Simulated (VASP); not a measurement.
# Electron bands of B₄C

B₄C, trigonal, space group R3̄m (No. 166); a = 5.634 Å and c = 12.079 Å. The bands below were taken from an r²SCAN calculation by VASP (4 × 4 × 4 k-points). Dots are the computed points. Zero is the top of the valence band.

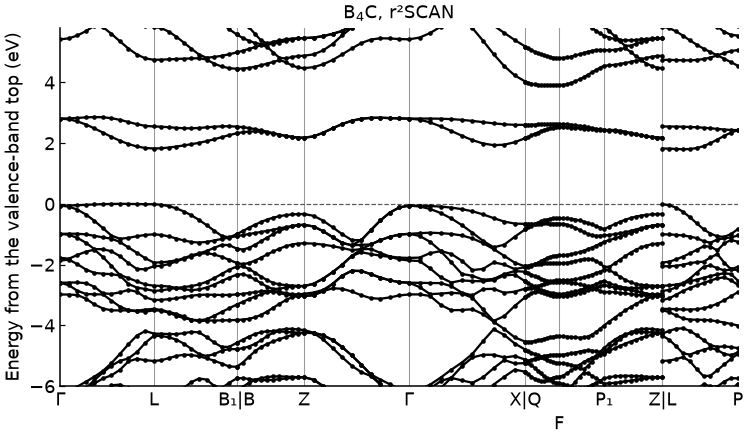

On the lines shown, the highest filled state is between L and Γ (about 36 % of the way from L), the lowest empty one between L and P (about 27 % of the way from L). That makes an indirect gap of 1.80 eV. Vertical transitions start at 1.84 eV, at L.

| point | highest filled (eV) | lowest empty (eV) | difference (eV) |
| --- | --- | --- | --- |
| Γ | −0.06 | 2.81 | 2.87 |
| L | −0.01 | 1.82 | 1.84 |
| B₁ | −1.00 | 2.32 | 3.33 |
| B | −1.00 | 2.32 | 3.33 |
| Z | −0.33 | 2.18 | 2.51 |
| X | −0.66 | 2.17 | 2.83 |
| Q | −0.66 | 2.17 | 2.83 |
| F | −0.47 | 2.53 | 3.00 |
| P₁ | −0.83 | 2.43 | 3.26 |

Cost of the run (VASP, SCF and bands, r2SCAN, B4C, 15 atoms, k-mesh 4×4×4, cutoff 520 eV): 12 min of wall time on 8 MPI ranks of AMD EPYC 7R43 (Zen 3), shared host.
